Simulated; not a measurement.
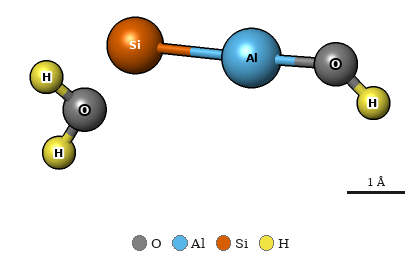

The input geometry (ball-and-stick view, seen at a tilt). Sticks mark near contacts.

# Single-point calculation of AlSiH3O2

AlSiH3O2, computed with RKS B3LYP-D4/def2-TZVPP.

The geometry comes from this level: PBE0-D4/def2-TZVP.

### Input file
```yaml
crystal:
  periodic: [false, false, false]
  atoms:
    - {symbol: O, position_ang: [-2.605935, -0.575814, -0.978820]}
    - {symbol: Al, position_ang: [-1.170088, -0.775208, -0.097494]}
    - {symbol: O, position_ang: [1.420081, 0.872722, 0.397328]}
    - {symbol: Si, position_ang: [0.775682, -1.055199, 1.177668]}
    - {symbol: H, position_ang: [-2.771297, -0.883109, -1.869038]}
    - {symbol: H, position_ang: [1.543286, 1.446021, 1.160605]}
    - {symbol: H, position_ang: [2.281356, 0.736073, -0.010013]}
basis:
  gaussian: {orbitals: def2-TZVPP}
hamiltonian: {xc: {name: B3LYP}, dispersion: d4}
```

Run on 2 threads of AMD EPYC, 31 GiB of memory available, shared host.

Launch command:
```bash
dft run in.yaml --threads 2 --pin off --events-out ev --progress --plain --max-ram 4352MiB
```

### The program's output
```
Functional definition: B3LYP
  name "B3LYP"
  cite "Stephens, Devlin, Chabalowski & Frisch, J. Phys. Chem. 98, 11623 (1994) doi:10.1021/j100096a001"
  cite "Becke, Phys. Rev. A 38, 3098 (1988) doi:10.1103/PhysRevA.38.3098"
  cite "Lee, Yang & Parr, Phys. Rev. B 37, 785 (1988) doi:10.1103/PhysRevB.37.785"
  cite "Vosko, Wilk & Nusair, Can. J. Phys. 58, 1200 (1980) doi:10.1139/p80-159"
  parameter a0 = 0.2
  parameter ax = 0.72
  parameter ac = 0.81
  exchange = (1 - a0 - ax)*slater_x + ax*b88_x + a0*exact_x
  correlation = (1 - ac)*vwn_rpa_c + ac*lyp_c
1063 factors; their error is unknown
mean field evaluation 1: about -18609.6590 eV, gradient 7.9e1 eV
mean field evaluation 2: about -18568.9271 eV, gradient 1.6e2 eV
mean field evaluation 4: about -18619.1209 eV, gradient 1.5e1 eV
mean field evaluation 8: about -18619.7605 eV, gradient 8.9e-2 eV
mean field evaluation 16: about -18619.7860 eV, gradient 4.3e-5 eV
mean field -18619.78598757 eV, -684.2645140988 hartree, gradient 4.3e-5 eV, S^2 0.000000; 0 other end points of the search recorded, 0 dependent functions left out
reference -18619.78623235 eV, -684.2645230943 hartree; 23, 23 occupied and 165, 165 virtual orbitals, 1063 factors
Total energy: -18620.02471838 eV, -684.2732872946 hartree
```

### Key numbers

- outcome: converged
- total energy: −18620.0247 eV
- mean-field energy: −18619.7862 eV
- dispersion energy: −0.2385 eV
- SCF solution under orbital rotations: stable
- wall time: 3.1 s (CPU time 5.9 s)
- peak memory: 0.39 GiB
